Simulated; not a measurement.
## Tuning the hybrid under G0W0: FeS2 (Marcasite)

Aim: G0W0 for FeS2 (Marcasite) as the exact-exchange fraction of the start is raised.

Main program and level: unnamed code; G0W0 on a series of starts, plane waves, PAW.

The database entry behind the starting cell differs from later determinations by our own check (an axis about 0.6 % short against later determinations), so it need not match the best structure at ambient conditions.

In doubt: one-shot GW on d or f shells is unsure, so the values of those runs are not to be relied on.

## 1. The starting structure

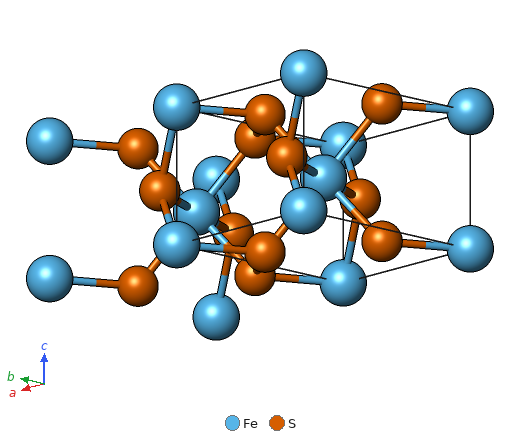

The starting structure, seen from a free direction (iron blue, sulfur orange). 2×1×1 cells are drawn. Some periodic images of atoms are drawn too.

The cell and positions come from the Crystallography Open Database and are kept as given unless a step says otherwise. The default PAW set here is soft_2. Its files were made with PBE.

## 2. Start PBE

Now the one-shot GW correction: screening in the RPA, then the self-energy of the levels asked for.

This step: G0W0 on PBE, plane waves, PAW.

input.yaml

```yaml
crystal:
  lattice:
    - [4.44, 0.0, 0.0]
    - [0.0, 5.39, 0.0]
    - [0.0, 0.0, 3.37]
  atoms:
    - { symbol: Fe, position: [0.0, 0.0, 0.0] }
    - { symbol: Fe, position: [0.5, 0.5, 0.5] }
    - { symbol: S, position: [0.203, 0.375, 0.0] }
    - { symbol: S, position: [0.297, 0.875, 0.5] }
    - { symbol: S, position: [0.797, 0.625, 0.0] }
    - { symbol: S, position: [0.703, 0.125, 0.5] }
kpoints:
  mp_grid: { grid: [4, 4, 4] }
hamiltonian:
  xc: pbe
scf:
  occupations: { method: fixed }
gw:
  n_empty_bands: 336
  ecut_chi: 150.0
  qp_bands: [v2, c2]
  qp_kpoints: band_edges
  screening: { model: contour_deformation }
```

Launch:

```
> dft run input.yaml --threads 2 --pin off --max-ram 92160MiB --backend cuda --events-out ev --progress --plain --runs-dir out --devices 1 --max-vram 13GiB  # rebuilt from the run's record
```

Numbers of over 12 decimals in the logs are rounded to 6 here.

Output:

```text
GPUs: using 1 of 1 available (devices: 1).
Engine: dft, x86_64-unknown-linux-gnu
Pseudopotentials: kind: paw
Pseudopotential: Fe, paw, valence charge 16, recommended cutoff 420 eV (normal), Fe.paw
Pseudopotential: S, paw, valence charge 6, recommended cutoff 420 eV (normal), S.paw
Functional definition: PBE
  parameter kappa = 0.804
  parameter beta = 0.066725
  exchange = pbe_x(kappa = kappa, mu = beta*pi^2/3)
  correlation = pbe_c(beta = beta)
device memory: the entry about to start is reckoned to put 1.1 GiB on a device that reports 28.1 GiB free (of which the cap on the GPU budget leaves the run 13.0 GiB)
GPU FFT provider: cuFFT
GPU libraries: cuBLAS 13.8.2, cuFFT 12.4.0, cuSOLVER 12.3.4
Crystal: 6 atoms, lattice volume = 80.649 Å³
Basis set: ecut = 420 eV, 1587 PW (Γ)
Bands: 34, of which v1, the nominal top of the filled ones, is band 28 counted from 1 (27 counted from 0)
Symmetry: 8 space group operations
Space group: Pnnm (ITA 58), of the structure as read, at distance tolerance 4.3e-5 Å
k-points: 27 of 64
Non-local potential: Fe, projectors of the file, l = 0: 3, l = 1: 2, l = 2: 3, l = 3: 1
Non-local potential: S, projectors of the file, l = 0: 2, l = 1: 2, l = 2: 2
PAW form: soft (Blöchl's): semilocal exchange-correlation on the pseudo side does not see the compensation charge
PAW one-centre angular grid: Fe, 590 points (default); XC on 64 Gauss nodes
PAW one-centre angular grid: S, 110 points (default); XC on 64 Gauss nodes
Initial density: superposition of atomic densities (neutral atoms: chi_scale 0, normalization atom), corrected by the library's trained network
Initial wavefunctions: pseudopotential atomic-orbital guess
GPU buffer pool allocated for 28800 grid points (all kernels)
GPU transforms: local potential and band sums: pruned to the plane-wave sphere, on 30×40×24
Functional: x = pbe(κ = 0.804, μ = 0.219515), c = pbe(β = 0.066725)
SCF iter   1: F=—  HF=-12572.409331 eV  |F-HF|=—  |Δ(HF+E_count)|=         —  Δρ=6.38e-3  dr2=1.01e-2  ethr=1.77e-3  ⟨swp⟩=4.7  Hψ=3290  notcnv=0  defer=96
preconditioner: auto → Resta (q_TF=auto, 2.567 Å⁻¹)  ε∞=13.2  [insulator: Δε(μ)=0.919 eV  Ē_g=7.494 eV  n_scr=20 (ndim 8)  ℏωp=26.2 eV  f_vac=0.000  ε∞_Penn≈13.2]
SCF iter   2: F=—  HF=-12572.406074 eV  |F-HF|=—  |Δ(HF+E_count)|=   3.26e-3  Δρ=3.82e-3  dr2=5.13e-3  ethr=1.81e-5  ⟨swp⟩=2.0  Hψ=1714  notcnv=0  defer=108
SCF iter   3: F=—  HF=-12572.407394 eV  |F-HF|=—  |Δ(HF+E_count)|=   1.32e-3  Δρ=4.76e-3  dr2=1.64e-2  ethr=9.15e-6  ⟨swp⟩=2.6  Hψ=1649  notcnv=0  defer=107  recentre
SCF iter   4: F=—  HF=-12572.405796 eV  |F-HF|=—  |Δ(HF+E_count)|=   1.60e-3  Δρ=5.53e-4  dr2=1.03e-4  ethr=9.15e-6  ⟨swp⟩=2.0  Hψ=1234  notcnv=0  defer=107
SCF iter   5: F=—  HF=-12572.405807 eV  |F-HF|=—  |Δ(HF+E_count)|=   1.02e-5  Δρ=1.18e-4  dr2=7.96e-6  ethr=1.83e-7  ⟨swp⟩=2.4  Hψ=1363  notcnv=0  defer=66
SCF iter   6: F=—  HF=-12572.405809 eV  |F-HF|=—  |Δ(HF+E_count)|=   2.76e-6  Δρ=4.19e-5  dr2=1.18e-6  ethr=1.42e-8  ⟨swp⟩=2.3  Hψ=1388  notcnv=0  defer=54
SCF iter   7: F=—  HF=-12572.405810 eV  |F-HF|=—  |Δ(HF+E_count)|=   2.73e-7  Δρ=1.65e-5  dr2=1.84e-7  ethr=2.11e-9  ⟨swp⟩=2.1  Hψ=1314  notcnv=0  defer=54
SCF iter   8: F=-12572.405810 eV  HF=-12572.405810 eV  |F-HF|=1.80e-8  |Δ(HF+E_count)|=   3.41e-9  Δρ=5.64e-6  dr2=2.41e-8  ethr=1.79e-10  ⟨swp⟩=7.2  Hψ=2934  notcnv=0
SCF 1 converged in 8 iterations: F = -12572.405810 eV  dr2 = 2.41e-8
[...]
device memory: the entry about to start is reckoned to put 1.1 GiB (of the 1.2 GiB reckoned in all, the device holds 0.1 GiB already) on a device that reports 27.9 GiB free (of which the cap on the GPU budget leaves the run 12.9 GiB)
NSCF: frozen V_eff on 27 k-points, pencils in batches of 32, up to order 136
[...]
device memory: the entry about to start is reckoned to put 3.1 GiB on a device that reports 28.0 GiB free (of which the cap on the GPU budget leaves the run 13.0 GiB)
NSCF: frozen V_eff on 27 k-points
G₀W₀ screening: q 1/27
[... further progress lines ...]
SCF converged after 8 iterations
Free energy (F): -12572.405810 eV
Harris-Foulkes:  -12572.405810 eV  (|F-HF|=1.80e-8)
Internal energy: -12572.405810 eV  (E = F + TS)
E sigma→0 (E₀):  -12572.405810 eV
Fermi energy:    12.672436 eV
--- Per-component energies (eV) ---
  E_band       = -482.008170
  E_kinetic    = 1147.257213
  E_local      = -6145.371984  (includes V_loc(G=0)·N_el)
  E_nonlocal   = 540.289304
  E_hartree    = 2623.683702
  E_xc         = -630.494250
  E_vxc        = -662.422717  (∫ρ·V_xc dr)
  E_paw        = -5128.628538  (= ΣΔE_a)
  E_vpaw       = -609.143561  (= ΣTr[D̂ρ^β])
  E_aug_tail   = 0.001657  (compensation charges beyond the density's cutoff)
  E_ewald      = -4979.142911
  E_smearing   = -0.000000  (= −TS)
  E_closure    = -0.000000  (closes the sum)
  Σ components = -12572.405810   (vs F -12572.405810, Δ=0.00e0)
--- Band table (eV; the first three rows and the last of 27) ---
  k-point 0: bands = [... 24 lower, 11.7062, 11.8899, 11.9297, 12.1978, 13.8612, 14.1350, 15.3839, 15.7983, ... 2 higher]
  k-point 1: bands = [... 24 lower, 11.6880, 11.7314, 12.5250, 12.6426, 14.2956, 14.3127, 14.3644, 15.1967, ... 2 higher]
  k-point 2: bands = [... 24 lower, 11.7695, 11.7695, 12.2947, 12.2947, 14.2036, 14.2036, 14.4044, 14.4044, ... 2 higher]
  k-point 26: bands = [... 24 lower, 12.0627, 12.0627, 12.3398, 12.3398, 14.2799, 14.2799, 14.8167, 14.8167, ... 2 higher]
--- G₀W₀: contour deformation, 7 samples at zero and on the imaginary axis and 1 off it, 64 q-points, 336 empty bands' worth ---
  eigenvalues of the whole cell's RPA ε∞ on this k-mesh (on a slab, of 1 + 4πα/V) = 18.3474, 19.8833, 20.9953; static W/v taken at q = 0 is 0.051279
  gw.qp_kpoints: band_edges: 27 of 27 stored k-points solved, in 2 passes; an edge of the gap read off the rows below is read off those points alone
    ik  band        ε_KS         Σx   Σc(E_QP)       V_xc       Z   E_QP_lin       E_QP  E_QP is
     0    27     11.9297   -33.6359     5.0099   -29.2785  0.6369    12.5681    12.5822  root
     0    28     12.1978   -30.6452     2.8236   -28.4449  0.6618    12.8126    12.8211  root
     0    29     13.8612   -11.9170    -3.7422   -15.7135  0.7519    13.9156    13.9156  root
     0    30     14.1350   -25.5942    -3.8446   -30.2451  0.6696    14.9603    14.9413  root
     1    27     12.5250   -33.3325     5.0225   -28.8732  0.6558    13.0801    13.0882  root
     1    28     12.6426   -33.3415     5.4172   -28.4323  0.6594    13.1437    13.1506  root
     1    29     14.2956   -23.9911    -4.3652   -29.1018  0.6723    15.0590    15.0411  root
     1    30     14.3127   -20.1741    -2.8450   -23.5063  0.7035    14.8050    14.7999  root
     2    27     12.2947   -35.6144     6.4156   -29.8270  0.6338    12.9090    12.9229  root
     2    28     12.2947   -35.6144     6.4156   -29.8270  0.6338    12.9090    12.9229  root
     2    29     14.2036   -22.2337    -5.4624   -28.4408  0.6707    14.9700    14.9483  root
     2    30     14.2036   -22.2337    -5.4624   -28.4408  0.6707    14.9700    14.9483  root
     3    27     12.0897   -33.2909     4.8538   -29.0579  0.6451    12.6991    12.7105  root
     3    28     12.1944   -29.2969     3.8996   -25.7848  0.6726    12.5779    12.5819  root
[...]
25    30     14.3660   -21.4387    -3.7712   -25.8052  0.6896    14.9714    14.9614  root
    26    27     12.3398   -36.1909     6.6631   -30.1652  0.6331    12.9632    12.9772  root
    26    28     12.3398   -36.1909     6.6631   -30.1652  0.6331    12.9632    12.9772  root
    26    29     14.2799   -15.4653    -3.6574   -19.4272  0.7265    14.5863    14.5844  root
    26    30     14.2799   -15.4653    -3.6574   -19.4272  0.7265    14.5863    14.5844  root
```

Wall time 34 s (1 × NVIDIA H100 80GB HBM3 (shared by 6 runs) with 2 threads of AMD EPYC 7R13 (Zen 3), shared host); peak memory 1.8 GiB; 43 s of CPU time.

This step gave:

```yaml
bands_summed: 364
rpa_eps_infinity_on_this_mesh_eigenvalues: 18.35, 19.88, 21.00
plane_waves_in_the_screening_matrix: 345
q_points_in_the_mesh: 64
g0w0_gap_on_the_mesh: 0.7368 eV
k_of_the_valence_top: 0.25, 0, 0.25
k_of_the_conduction_bottom: 0, 0, 0
starting_gap_on_the_mesh: 0.9024 eV
z_at_the_valence_top: 0.6628
z_at_the_conduction_bottom: 0.7519
least_direct_g0w0_gap_on_the_computed_points: 1.094 eV
```

The gap on the mesh goes from 0.90 eV to 0.74 eV, a correction of −0.17 eV, though a band edge has moved to another state.

## 3. Start PBE with 10 % exact exchange

The share of exact exchange in the start is moved, to follow start and result together. These starts are built on PBE, whatever the semilocal base run was.

This step: G0W0 on PBE (exact-exchange fraction 0.1), plane waves, PAW.

Changes to input.yaml since step 2:

```diff
@@ -15,3 +15,3 @@
 hamiltonian:
-  xc: pbe
+  xc: { exchange: pbe, correlation: pbe, exx: { coeff: 0.1 } }
 scf:
```

Output:

```text
GPUs: using 1 of 1 available (devices: 1).
[...]
davidson cushion auto → on  (no smearing: the cushion is to keep the highest requested band from converging to the state above it; pin scf.eigensolver.cushion to override)
[...]
GPU FFT provider: cuFFT
GPU libraries: cuBLAS 13.8.2, cuFFT 12.4.0, cuSOLVER 12.3.4
Crystal: 6 atoms, lattice volume = 80.649 Å³
Basis set: ecut = 420 eV, 1587 PW (Γ)
Bands: 34, of which v1, the nominal top of the filled ones, is band 28 counted from 1 (27 counted from 0)
Symmetry: 8 space group operations
[...]
k-points: 27 of 64
[...]
GPU buffer pool allocated for 28800 grid points (all kernels)
[...]
SCF iter   1: F=—  HF=-12572.403887 eV  |F-HF|=—  |Δ(HF+E_count)|=         —  Δρ=6.50e-3  dr2=1.15e-2  ethr=1.77e-3  ⟨swp⟩=5.8  Hψ=4321  notcnv=0
[...]
0    27     11.3069   -34.2233     5.2310   -30.0175  0.6749    12.3113    12.3321  root
     0    28     11.7988   -31.5473     3.3472   -29.0864  0.6975    12.6745    12.6850  root
     0    29     14.0829   -11.6351    -3.7821   -15.3584  0.7773    14.0240    14.0240  root
     0    30     14.5095   -24.1318    -4.6128   -29.3702  0.7044    15.1410    15.1350  root
     1    27     11.9143   -33.5082     4.9315   -29.4994  0.6922    12.8234    12.8370  root
     1    28     11.9745   -33.6474     5.5614   -28.9573  0.6956    12.8329    12.8459  root
     1    29     14.4772   -18.8524    -2.8934   -22.0987  0.7427    14.8313    14.8301  root
     1    30     14.7161   -22.8728    -4.9759   -28.4049  0.7060    15.2775    15.2724  root
[...]
26    27     11.5606   -36.7930     6.7906   -31.0898  0.6697    12.6227    12.6481  root
    26    28     11.5606   -36.7930     6.7906   -31.0898  0.6697    12.6227    12.6481  root
    26    29     14.5140   -14.6064    -3.6904   -18.4546  0.7597    14.6722    14.6719  root
    26    30     14.5140   -14.6064    -3.6904   -18.4546  0.7597    14.6722    14.6719  root
[key lines of the parts left out:]
Free energy (F): -12571.877792 eV
Fermi energy:    12.146528 eV
```

It took 87 s on 1 × NVIDIA H100 80GB HBM3 (shared by 6 runs) with 2 threads; peak memory 2.1 GiB; 96 s of CPU time.

This step gave:

```yaml
bands_summed: 364
rpa_eps_infinity_on_this_mesh_eigenvalues: 11.35, 13.03, 13.75
plane_waves_in_the_screening_matrix: 345
q_points_in_the_mesh: 64
g0w0_gap_on_the_mesh: 1.155 eV
k_of_the_valence_top: 0.25, 0, 0.25
k_of_the_conduction_bottom: 0, 0, 0
starting_gap_on_the_mesh: 1.840 eV
z_at_the_valence_top: 0.6996
z_at_the_conduction_bottom: 0.7773
least_direct_g0w0_gap_on_the_computed_points: 1.339 eV
```

Against the run with 4×4×4 mesh, 336 empty bands, screening to 150 eV on PBE, the gap moves by +0.42 eV, while the start moved by +0.94 eV.

## 4. Start PBE with 20 % exact exchange

This step: G0W0 on PBE (exact-exchange fraction 0.2), plane waves, PAW.

Changes to input.yaml since step 3:

```diff
@@ -15,3 +15,3 @@
 hamiltonian:
-  xc: { exchange: pbe, correlation: pbe, exx: { coeff: 0.1 } }
+  xc: { exchange: pbe, correlation: pbe, exx: { coeff: 0.2 } }
 scf:
```

Output:

```text
GPUs: using 1 of 1 available (devices: 1).
[...]
GPU FFT provider: cuFFT
GPU libraries: cuBLAS 13.8.2, cuFFT 12.4.0, cuSOLVER 12.3.4
Crystal: 6 atoms, lattice volume = 80.649 Å³
Basis set: ecut = 420 eV, 1587 PW (Γ)
Bands: 34, of which v1, the nominal top of the filled ones, is band 28 counted from 1 (27 counted from 0)
Symmetry: 8 space group operations
[...]
k-points: 27 of 64
[...]
1    29     14.6509   -17.4430    -3.0116   -20.6494  0.7731    14.8460    14.8457  root
     1    30     15.1051   -18.9326    -4.3135   -23.4318  0.7561    15.2912    15.2909  root
[...]
26    27     10.8009   -31.7018     4.7260   -28.1867  0.7231    11.9929    12.0118  root
    26    28     10.8009   -31.7018     4.7260   -28.1867  0.7231    11.9929    12.0118  root
    26    29     14.7802   -13.8116    -3.7262   -17.5347  0.7854    14.7771    14.7771  root
    26    30     14.7802   -13.8116    -3.7262   -17.5347  0.7854    14.7771    14.7771  root
[key lines of the parts left out:]
Free energy (F): -12571.695913 eV
Fermi energy:    11.631740 eV
```

Elapsed: 73 s, on 1 × NVIDIA H100 80GB HBM3 (shared by 6 runs) with 2 threads; peak memory 2.2 GiB; 84 s of CPU time.

Numbers from this step:

- bands summed: 364
- RPA ε∞ on this mesh (eigenvalues): 8.222, 9.470, 10.06
- plane waves in the screening matrix: 345
- G0W0 gap on the mesh: 1.617 eV
- k of the valence top: 0, 0, 0.25
- k of the conduction bottom: 0, 0, 0
- starting gap on the mesh: 2.595 eV
- least direct G0W0 gap on the computed points: 1.645 eV

Against the run with 4×4×4 mesh, 336 empty bands, screening to 150 eV on PBE with 10 % exact exchange, the gap moves by +0.46 eV, while the start moved by +0.76 eV.

## 5. Start PBE with 30 % exact exchange

This step: G0W0 on PBE (exact-exchange fraction 0.3), plane waves, PAW.

Changes to input.yaml since step 4:

```diff
@@ -15,3 +15,3 @@
 hamiltonian:
-  xc: { exchange: pbe, correlation: pbe, exx: { coeff: 0.2 } }
+  xc: { exchange: pbe, correlation: pbe, exx: { coeff: 0.3 } }
 scf:
```

Output:

```text
GPUs: using 1 of 1 available (devices: 1).
[...]
GPU FFT provider: cuFFT
GPU libraries: cuBLAS 13.8.2, cuFFT 12.4.0, cuSOLVER 12.3.4
Crystal: 6 atoms, lattice volume = 80.649 Å³
Basis set: ecut = 420 eV, 1587 PW (Γ)
Bands: 34, of which v1, the nominal top of the filled ones, is band 28 counted from 1 (27 counted from 0)
Symmetry: 8 space group operations
[...]
k-points: 27 of 64
[...]
1    29     14.8492   -16.0592    -3.1466   -19.2195  0.7980    14.8628    14.8628  root
     1    30     15.5065   -17.2385    -4.2255   -21.3839  0.7844    15.4264    15.4264  root
[...]
26    27     10.0422   -31.6173     4.6781   -28.5304  0.7486    11.6082    11.6335  root
    26    28     10.0422   -31.6173     4.6781   -28.5304  0.7486    11.6082    11.6335  root
    26    29     15.0791   -13.1006    -3.7490   -16.6692  0.8066    14.8988    14.8986  root
    26    30     15.0791   -13.1006    -3.7490   -16.6692  0.8066    14.8988    14.8986  root
[key lines of the parts left out:]
Free energy (F): -12571.851123 eV
Fermi energy:    11.087322 eV
```

Run time: 73 s. Hardware: 1 × NVIDIA H100 80GB HBM3 (shared by 6 runs) with 2 threads; peak memory 2.1 GiB; 81 s of CPU time.

This step gave:

```yaml
bands_summed: 364
rpa_eps_infinity_on_this_mesh_eigenvalues: 6.461, 7.392, 7.901
plane_waves_in_the_screening_matrix: 345
g0w0_gap_on_the_mesh: 1.980 eV
k_of_the_valence_top: 0, 0, 0
k_of_the_conduction_bottom: 0, 0.25, 0
starting_gap_on_the_mesh: 3.416 eV
least_direct_g0w0_gap_on_the_computed_points: 2.027 eV
```

Against the run with 4×4×4 mesh, 336 empty bands, screening to 150 eV on PBE with 20 % exact exchange, the gap moves by +0.36 eV, while the start moved by +0.82 eV.

## 6. Start PBE with 40 % exact exchange

This step: G0W0 on PBE (exact-exchange fraction 0.4), plane waves, PAW.

Changes to input.yaml since step 5:

```diff
@@ -15,3 +15,3 @@
 hamiltonian:
-  xc: { exchange: pbe, correlation: pbe, exx: { coeff: 0.3 } }
+  xc: { exchange: pbe, correlation: pbe, exx: { coeff: 0.4 } }
 scf:
```

Output:

```text
GPUs: using 1 of 1 available (devices: 1).
[...]
GPU FFT provider: cuFFT
GPU libraries: cuBLAS 13.8.2, cuFFT 12.4.0, cuSOLVER 12.3.4
Crystal: 6 atoms, lattice volume = 80.649 Å³
Basis set: ecut = 420 eV, 1587 PW (Γ)
Bands: 34, of which v1, the nominal top of the filled ones, is band 28 counted from 1 (27 counted from 0)
Symmetry: 8 space group operations
[...]
k-points: 27 of 64
[...]
1    29     15.0790   -14.8284    -3.2530   -17.8941  0.8185    14.8918    14.8916  root
     1    30     15.9170   -15.7684    -4.1211   -19.5456  0.8077    15.5738    15.5731  root
[...]
26    27      9.2540   -30.5852     4.3296   -28.1568  0.7746    11.1273    11.1553  root
    26    28      9.2540   -30.5852     4.3296   -28.1568  0.7746    11.1273    11.1553  root
    26    29     15.4054   -12.4980    -3.7466   -15.8694  0.8241    15.0310    15.0303  root
    26    30     15.4054   -12.4980    -3.7466   -15.8694  0.8241    15.0310    15.0303  root
[key lines of the parts left out:]
Free energy (F): -12572.315986 eV
Fermi energy:    10.538625 eV
```

Elapsed: 65 s, on 1 × NVIDIA H100 80GB HBM3 (shared by 6 runs) with 2 threads; peak memory 2.1 GiB; 71 s of CPU time.

This step gave:

| Quantity | Value |
| --- | --- |
| bands summed | 364 |
| RPA ε∞ on this mesh (eigenvalues) | 5.365, 6.093, 6.541 |
| plane waves in the screening matrix | 345 |
| G0W0 gap on the mesh | 2.382 eV |
| k of the valence top | 0, 0, 0 |
| k of the conduction bottom | 0, 0.25, 0 |
| starting gap on the mesh | 4.268 eV |
| least direct G0W0 gap on the computed points | 2.470 eV |

Against the run with 4×4×4 mesh, 336 empty bands, screening to 150 eV on PBE with 30 % exact exchange, the gap moves by +0.40 eV, while the start moved by +0.85 eV.

[end of part 1 of 2]

[Paths, hosts, dates, memory and timing lines, banners, echoed tables and standing remarks are left out of the program output.]

[Logs are printed without paths, hosts, clocks, repeated set-up lines and the standing remarks that a program may print on its own settings, such as how far it seeks lower states.]

[Runs of the session that timed out or met a known fault of the program may be left out.]

[Cells called generated may have been cut or substituted from an entry of the Crystallography Open Database or the Materials Project.]

[Hosts, paths, dates, database ids (printed as entryN), source tags and the programs' standing remarks are cut or masked in the printed files.]
